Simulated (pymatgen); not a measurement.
# ZnBr₂ seen with X-rays and with neutrons

ZnBr₂ (space group C2/m, No. 12), with a = 6.321 Å, b = 4.281 Å, c = 7.066 Å and β = 100.1° (computed by DFT). Both patterns were computed from this one structure by kinematic theory, for Cu Kα radiation (1.5418 Å) and neutrons of 1.494 Å (nuclear scattering alone). The axis d doesn’t depend on the wavelength, so lines of the same planes stand at the same place.

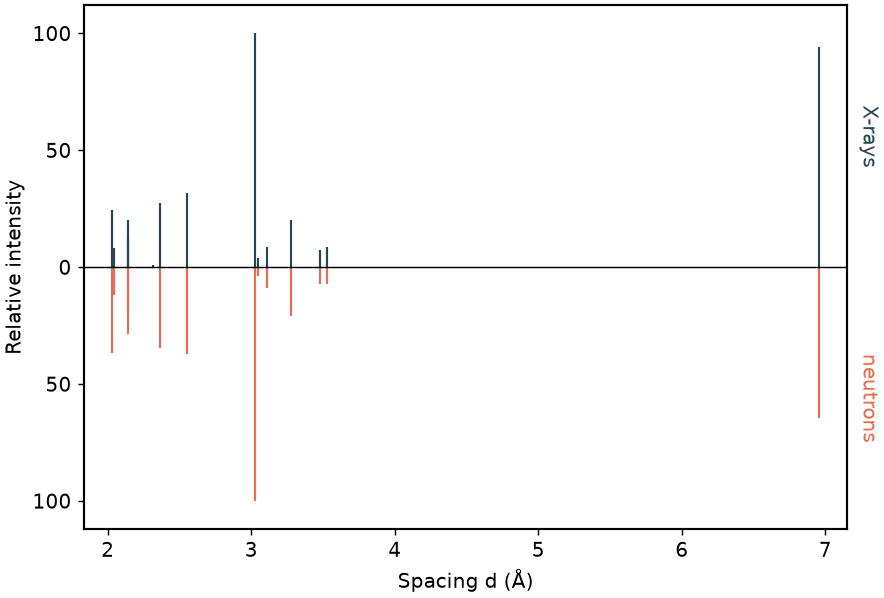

(111), at d = 3.027 Å, is the strongest line with both in the range shown. (001) goes from 94 % with X-rays to 64 % with neutrons. X-rays scatter from electrons, so Br with 35 of them outweighs Zn with 30, and the atoms' scattering falls off towards small d. Neutrons scatter from nuclei, without such a fall-off, and with scattering lengths that have nothing to do with the number of electrons: 6.8 fm for Br and 5.7 fm for Zn. Both patterns are scaled to their strongest line in the range shown; lines under about 2 % are missing. Whether ZnBr₂ takes this structure at room conditions isn't tested here.

Wall times of the underlying runs (pymatgen, ZnBr2), all on 1 thread of Arm Neoverse V1, shared host:

| run | wall time |
| --- | --- |
| X-ray powder pattern | 1.8 s |
| neutron powder pattern | 1.6 s |
